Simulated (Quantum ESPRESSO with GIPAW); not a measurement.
# Reading a static ¹⁵N powder pattern: BN

BN in the trigonal space group R3m. Shieldings were computed by the GIPAW method with PBEsol in Quantum ESPRESSO, after atoms and cell had been relaxed. The plot shows what the N site would give in a powder that doesn't spin, from the shielding tensor alone; couplings to other nuclei are left out, and 4.1 ppm of broadening is added. No reference line is used, so all values count from the isotropic shift.

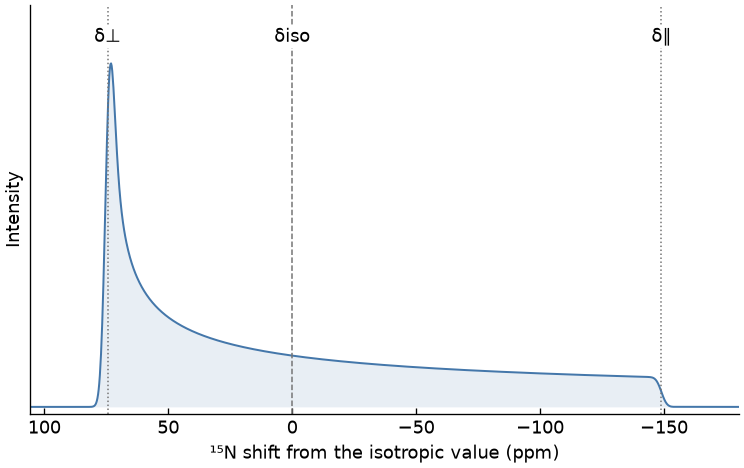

Each N atom has three B at 1.45 Å. Two of the three principal shifts coincide, so the pattern has one high edge at δ⊥ = 74.5 ppm, where the field lies across the unique axis, and runs out at δ∥ = −149.0 ppm, where it lies along it. Far more crystallites have the axis across the field than along it, which is why the edge at δ⊥ is the high one. The span is 223.5 ppm and the skew 1.00. Fast spinning at the magic angle would gather all this into one line at zero, the mean of the three. The most shielded direction (δ₃₃) stands at right angles to the plane of the three B neighbours. NMR of BN has been measured on another structure (P6₃/mmc).

Measured cost of this study's runs, whether or not they are used above (PBEsol, BN, 2 atoms, k-mesh 10×10×10, cutoff 55 Ry), all on 2 MPI ranks of AMD EPYC 9R45 (Zen 5), shared host:

| program | run | wall time |
| --- | --- | --- |
| Quantum ESPRESSO's pw.x | SCF | 6.3 s |
| Quantum ESPRESSO's gipaw.x | NMR shieldings | 59 s |

Each time is that of one step. Some steps read the files of earlier runs, which need not all be listed here.

[This study's Quantum ESPRESSO runs used a patched development version (8.0dev).]
